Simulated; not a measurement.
Run report: BaO, band-structure calculation

System: BaO (P6₃/mmc, 4 atoms in the cell).
Method: DFT r2SCAN, scalar-relativistic, plane waves, PAW, no spin polarisation.

The structure derives from a Materials Project entry. Figures and captions count atoms from 1; the log counts them from 0 in places.

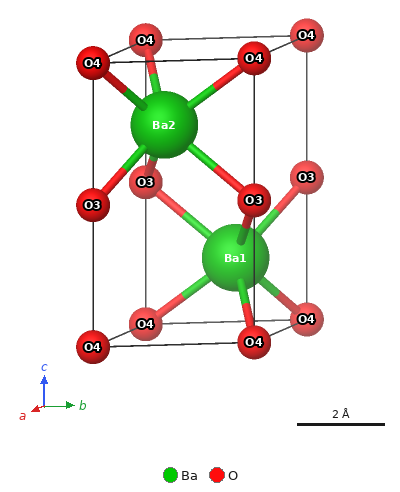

*The structure (ball-and-stick view of the cell of the calculation, seen slightly off an axis; atoms are numbered from 1 in the order of the input).*

Near neighbours in the crystal (not all of them lie inside the picture): Ba has 6 O at 2.74 Å; O has 6 Ba at 2.74 Å.

Results in brief

- outcome: converged
- space group (tolerance 0.01 Å): P6₃/mmc (194)
- electrons treated: 32
- free energy: −13071.8637 eV
- Fermi energy: 10.235 eV
- gap on the k-point mesh: 2.94 eV
- gap on the band path: 2.90 eV
- pressure: 0.00 GPa
- largest force (length of the vector): under 0.001 eV/Å
- hardware: 2 threads of an x86-64 CPU, shared host
- wall time: 16 s (CPU time 30 s)
- peak memory: 0.62 GiB

Input
```yaml
crystal:
  lattice:
    - [3.7867539626, 0.0, 0.0]
    - [-1.8933769813, 3.2794251295, 0.0]
    - [0.0, 0.0, 6.6167330224]
  atoms:
    - { symbol: Ba, position: [0.3333333333, 0.6666666667, 0.25] }
    - { symbol: Ba, position: [0.6666666667, 0.3333333333, 0.75] }
    - { symbol: O, position: [0.0, 0.0, 0.5] }
    - { symbol: O, position: [0.0, 0.0, 0.0] }
basis:
  ecutwfc: 500
kpoints:
  mp_grid: { grid: [9, 9, 4] }
  band_path:
    path:
      - [[0.0, 0.0, 0.0], [0.5, 0.0, 0.0], [0.33333333, 0.33333333, 0.0], [0.0, 0.0, 0.0], [0.0, 0.0, 0.5], [0.5, 0.0, 0.5], [0.33333333, 0.33333333, 0.5], [0.0, 0.0, 0.5]]
      - [[0.5, 0.0, 0.5], [0.5, 0.0, 0.0]]
      - [[0.33333333, 0.33333333, 0.5], [0.33333333, 0.33333333, 0.0]]
    npoints: 14
hamiltonian:
  xc: r2scan
scf:
  occupations: { method: gaussian, width: 0.02 }
  n_extra_bands: 10
output:
  forces: true
  stress: true
  eigenvalues: true
  populations: true
  dos: { projected: true, de: 0.02, nscf_kmesh: { grid: [14, 14, 6] } }
  bader: true
  write_density: true
  write_potential: true
  elf: true
  volumetric_format: npy
```

Command:
```bash
dft run input.yaml --threads 2 --pin off --max-ram 5120MiB --backend cpu --events-out ev --progress --plain --runs-dir out
```

Log
```
scf.n_extra_bands = 10 over 16 filled bands (N_el = 32.0): the run solves 26 bands
Engine: dft, x86_64-unknown-linux-gnu
Pseudopotentials: kind: paw
Pseudopotential: Ba, paw, valence charge 10, recommended cutoff 500 eV (meta_gga), Ba.paw
Pseudopotential: O, paw, valence charge 6, recommended cutoff 500 eV (meta_gga), O.paw
Functional definition: r2SCAN
  parameter k0 = 0.174
  parameter k1 = 0.065
  parameter a1 = 4.9479
  exchange = r2scan_x(k0 = k0, k1 = k1, a1 = a1)
  correlation = r2scan_c
Crystal: 4 atoms, lattice volume = 82.169 Å³
Basis set: ecut = 500 eV, 2029 PW (Γ), exchange–correlation on 120×120×200 points (64 copies of the dense FFT grid, shifted against one another)
Bands: 26, of which v1, the nominal top of the filled ones, is band 16 counted from 1 (15 counted from 0)
Symmetry: 24 space group operations
Space group: P63/mmc (ITA 194), of the structure as read, at distance tolerance 4.3e-5 Å
k-points: 36 of 324
Non-local potential: Ba, projectors of the file, l = 0: 3, l = 1: 2, l = 2: 2, l = 3: 2
Non-local potential: O, projectors of the file, l = 0: 2, l = 1: 2, l = 2: 1
PAW form: soft (Blöchl's): semilocal exchange-correlation on the pseudo side does not see the compensation charge
PAW frozen core: Ba, regenerated for the run's functional (the file was generated under x = pbe(κ = 0.804, μ = 0.2195149727645171), c = pbe(β = 0.06672455060314922))
PAW frozen core: O, regenerated for the run's functional (the file was generated under x = pbe(κ = 0.804, μ = 0.2195149727645171), c = pbe(β = 0.06672455060314922))
PAW one-centre angular grid: Ba, 302 points (default); XC on 160 Gauss nodes
PAW one-centre angular grid: O, 302 points (default); XC on 160 Gauss nodes
Initial density: superposition of atomic densities (neutral atoms: chi_scale 0, normalization atom), corrected by the library's trained network
Initial wavefunctions: pseudopotential atomic-orbital guess
Functional: x = r2scan, c = r2scan; τ floored in thin density (d = 2e-4 eV/Å³)
SCF iter   1: F=—  HF=-13071.690835 eV  |F-HF|=—  |Δ(HF+E_count)|=         —  Δρ=1.16e-2  dr2=1.61e-1  dr2_τ=1.09e-1  ethr=1.77e-3  ⟨swp⟩=6.8  Hψ=5502  notcnv=0  defer=7
preconditioner: auto → Resta (q_TF=auto, 2.331 Å⁻¹)  ε∞=3.1  [insulator: Δε(μ)=3.249 eV  Ē_g=14.830 eV  σ=0.020 eV  W_gap=1.00  n_scr=22 (ndim 8)  ℏωp=21.7 eV  f_vac=0.000  D(μ)=0.00/eV (n_scr^D=0)  ε∞_Penn≈3.1]
SCF iter   2: F=—  HF=-13071.866852 eV  |F-HF|=—  |Δ(HF+E_count)|=   1.76e-1  Δρ=6.70e-3  dr2=1.51e-2  dr2_τ=7.70e-3  ethr=5.04e-4  ⟨swp⟩=3.0  Hψ=2079  notcnv=0  defer=143
SCF iter   3: F=—  HF=-13071.864587 eV  |F-HF|=—  |Δ(HF+E_count)|=   2.27e-3  Δρ=2.38e-3  dr2=4.01e-3  dr2_τ=2.96e-4  ethr=4.72e-5  ⟨swp⟩=2.0  Hψ=1515  notcnv=0  defer=143
SCF iter   4: F=—  HF=-13071.863771 eV  |F-HF|=—  |Δ(HF+E_count)|=   8.16e-4  Δρ=9.27e-4  dr2=4.11e-4  dr2_τ=4.20e-5  ethr=1.25e-5  ⟨swp⟩=2.9  Hψ=1440  notcnv=0  defer=143
SCF iter   5: F=—  HF=-13071.863700 eV  |F-HF|=—  |Δ(HF+E_count)|=   7.05e-5  Δρ=1.90e-4  dr2=1.80e-5  dr2_τ=1.58e-6  ethr=1.28e-6  ⟨swp⟩=2.2  Hψ=1415  notcnv=0  defer=143
SCF iter   6: F=—  HF=-13071.863699 eV  |F-HF|=—  |Δ(HF+E_count)|=   1.03e-6  Δρ=1.68e-5  dr2=2.83e-7  dr2_τ=7.25e-9  ethr=5.62e-8  ⟨swp⟩=2.1  Hψ=1250  notcnv=0  defer=143
SCF iter   7: F=-13071.863699 eV  HF=-13071.863699 eV  |F-HF|=2.47e-10  |Δ(HF+E_count)|=   1.07e-8  Δρ=1.57e-6  dr2=2.29e-9  dr2_τ=1.11e-10  ethr=3.13e-10  ⟨swp⟩=15.4  Hψ=8082  notcnv=0
SCF 1 converged in 7 iterations: F = -13071.863699 eV  dr2 = 2.29e-9
  greatest PAW one-centre occupation: 0.949 electrons in one spin orbital (limit 2), on the Ba atom at site 1 (counted from 0), in its partial waves of l = 0
```

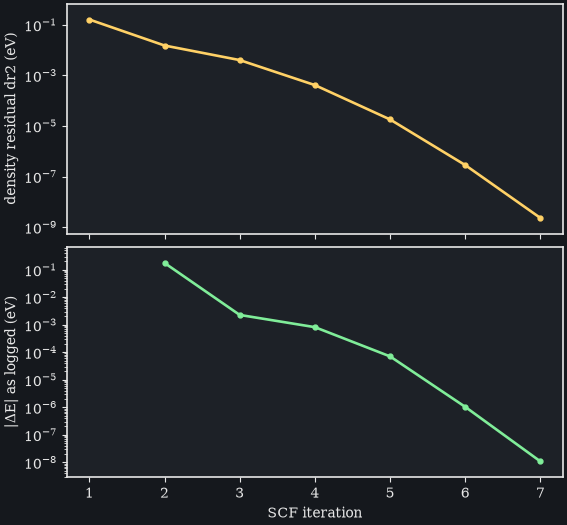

*Convergence of the self-consistent field: density residual dr2 and size of the energy change against the SCF iteration.*

The residual falls at every step.

```
NSCF: frozen V_eff on 129 k-points
NSCF: frozen V_eff on 96 k-points
SCF converged after 7 iterations
Free energy (F): -13071.863699 eV
Harris-Foulkes:  -13071.863699 eV  (|F-HF|=2.47e-10)
Internal energy: -13071.863699 eV  (E = F + TS)
E sigma→0 (E₀):  -13071.863699 eV
Fermi energy:    10.234739 eV
--- Per-component energies (eV) ---
  E_band       = -34.713674
  E_kinetic    = 693.049809
  E_local      = -1101.744005  (includes V_loc(G=0)·N_el)
  E_nonlocal   = 206.546912
  E_hartree    = 397.527382
  E_xc         = -465.393831
  E_vxc        = -513.042951  (∫ρ·V_xc dr)
  E_paw        = -10822.210731  (= ΣΔE_a)
  E_vpaw       = -143.134736  (= ΣTr[D̂ρ^β])
  E_aug_tail   = 0.001954  (compensation charges beyond the density's cutoff)
  E_vtau       = 28.555670  (kinetic-family band-sum trace: ∫τ·v_τ [+ j·A + Jᵃ·Aᵃ] dr)
  E_ewald      = -1979.718139
  E_core_change = 0.076950  (= ΣΔE_core)
  E_smearing   = -0.000000  (= −TS)
  E_closure    = -0.000000  (closes the sum)
  Σ components = -13071.863699   (vs F -13071.863699, Δ=0.00e0)
--- Forces (eV/Å), atoms counted from 1 ---
  atom   1  Ba     0.00000000    -0.00000000     0.00000000
  atom   2  Ba    -0.00000000     0.00000000     0.00000000
  atom   3  O      0.00000000    -0.00000000     0.00000000
  atom   4  O      0.00000000     0.00000000    -0.00000000
  max |Σ_I F_I| component: 2.89e-19 eV/Å
--- Stress (GPa, compression-positive) ---
        0.002857      -0.000000       0.000000
       -0.000000       0.002857       0.000000
        0.000000       0.000000      -0.000494
  P = ⅓ Tr σ = 0.0017 GPa (0.017 kbar)
--- Band table (eV; the first three rows and the last of 36) ---
  k-point 0: bands = ["-17.8291", "-17.5732", "-8.0057", "-7.2565", "-1.9192", "-1.8833", "-1.8833", "-1.8690", "-1.8058", "-1.8058", "6.7330", "7.7924", "7.7924", "7.8504", "7.8504", "8.7658", "12.6354", "12.9692", "13.4418", "14.5376", "14.5376", "15.7601", "15.7601", "16.5398", "16.5398", "18.3967"]
  k-point 1: bands = ["-17.7933", "-17.6124", "-7.8950", "-7.3650", "-1.9222", "-1.8858", "-1.8718", "-1.8718", "-1.8170", "-1.8170", "6.9659", "7.7874", "7.7874", "7.8284", "7.8284", "8.3638", "13.0188", "13.0713", "13.7386", "14.7865", "14.7865", "15.9692", "15.9692", "16.3665", "16.3665", "17.0537"]
  k-point 2: bands = ["-17.7045", "-17.7045", "-7.6289", "-7.6289", "-1.9138", "-1.9138", "-1.8442", "-1.8442", "-1.8442", "-1.8442", "7.5910", "7.5910", "7.7945", "7.7945", "7.7945", "7.7945", "13.2394", "13.2394", "15.0119", "15.0119", "15.4132", "15.4132", "15.4132", "15.4132", "17.2074", "17.2074"]
  k-point 35: bands = ["-17.4269", "-17.4269", "-7.7169", "-7.7169", "-3.1986", "-3.1986", "-2.3330", "-2.3330", "-2.0963", "-2.0963", "6.9255", "6.9255", "7.9296", "7.9296", "8.7273", "8.7273", "13.8964", "13.8964", "14.6610", "14.6610", "16.9493", "16.9493", "17.2674", "17.2674", "18.1433", "18.1433"]
--- Löwdin populations: 4 sites ---
  site symbol       q [e]
     0     Ba      8.2578
     1     Ba      8.2578
     2      O      7.3686
     3      O      7.3686
  spilling = 0.023348 (of n_electrons = 32.000000)
--- Bader charges: 4 sites ---
  site symbol  charge [e]  shift [e]
     0     Ba      1.4615     0.0000
     1     Ba      1.4615     0.0000
     2      O     -1.4615     0.0000
     3      O     -1.4615     0.0000
  estimated error of the sums over rays = 2.1e-4 e
```

File bader_charges.tsv
```
# site	symbol	x_ang	y_ang	z_ang	partial_charge_e	electrons	volume_ang3	relative_density_drop	shared_charge_e	partial_wave_shift_e
# quadrature_error_electrons = 2.1e-4
0	Ba	0.0000	2.1863	1.6542	1.46150	54.53850	24.59	-	1.46150	0.00000
1	Ba	1.8934	1.0931	4.9625	1.46149	54.53851	24.59	-	1.46149	0.00000
2	O	0.0000	0.0000	3.3084	-1.46149	9.46149	16.50	-	-1.46149	0.00000
3	O	0.0000	0.0000	0.0000	-1.46150	9.46150	16.50	-	-1.46150	0.00000
```

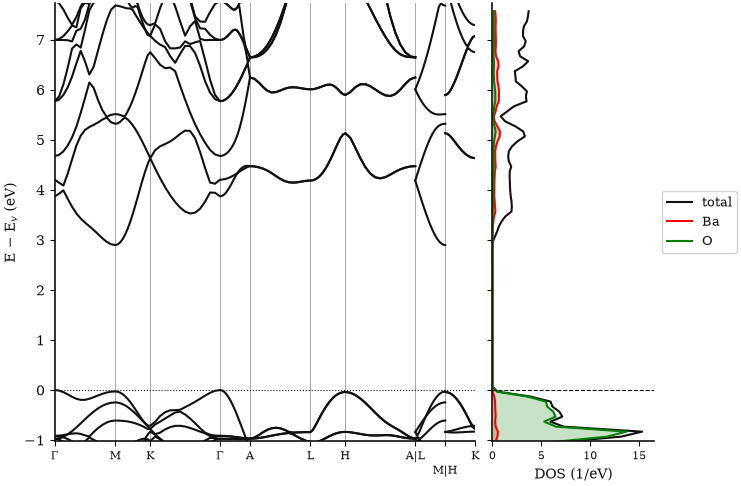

*Band structure along Γ–M–K–Γ–A–L–H–A|L–M|H–K and density of states (projected on Löwdin-orthogonalised atomic shells), with energies from the valence-band top.*

There is a gap of 2.90 eV on this path.

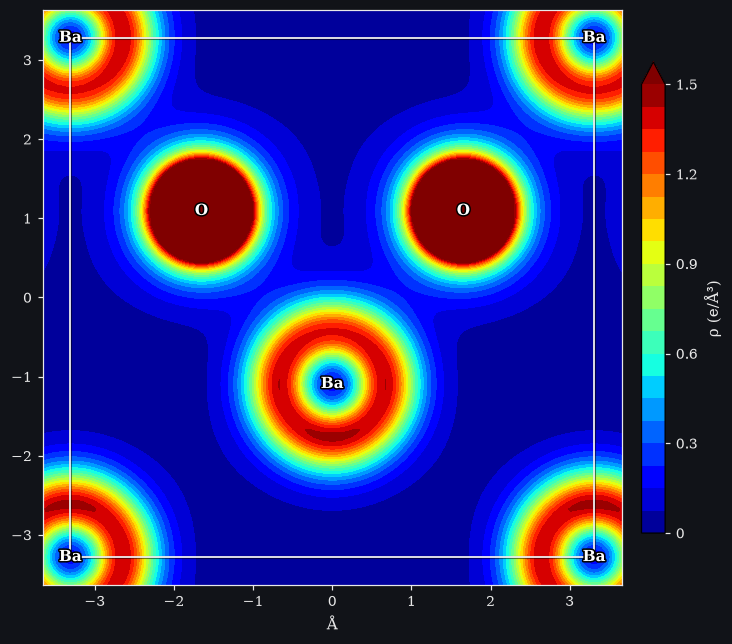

*Valence pseudo-density on the (110) plane of the conventional cell.*

The section cuts through Ba and O sites. Ba–O (2.74 Å): ρ is about 0.24 e/Å³ halfway. Away from the nuclei the density in this plane falls to 0.02 e/Å³ at its lowest. Core electrons are frozen (PAW), so the fields are smoothed inside the atomic spheres.

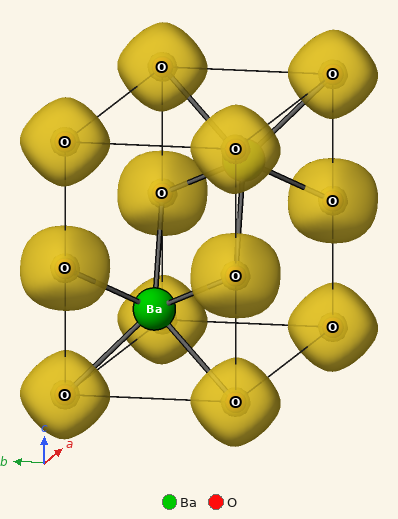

*Isosurface of the electron localisation function at 0.65 (yellow), seen at an oblique angle. Core shells and regions of very low density are left out. Sticks mark near contacts. The outline is the cell set on symmetry axes.*

Values along the shortest contacts: Ba–O (2.74 Å): the ELF is about 0.15 at the midpoint (a largely ionic contact).

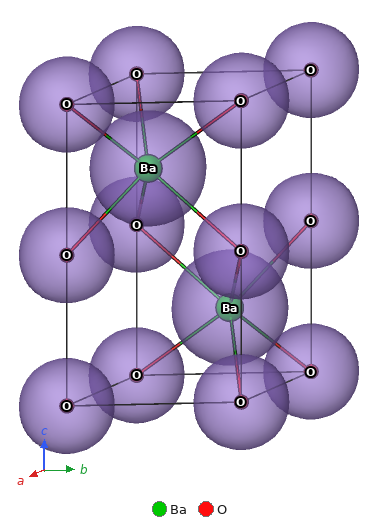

*Isosurface of the valence charge density (pseudo) at 0.3 e/Å³ (purple), seen slightly off an axis. Sticks mark near contacts. The outline is the cell set on symmetry axes.*

At this value the density breaks into separate islands; it holds about 80 % of the electrons treated as valence (semicore included). It is pinched off along the Ba–O (2.74 Å) contacts. On the grid the lowest density along these lines, outside the cores, is 0.21 e/Å³ (Ba–O, 2.74 Å).
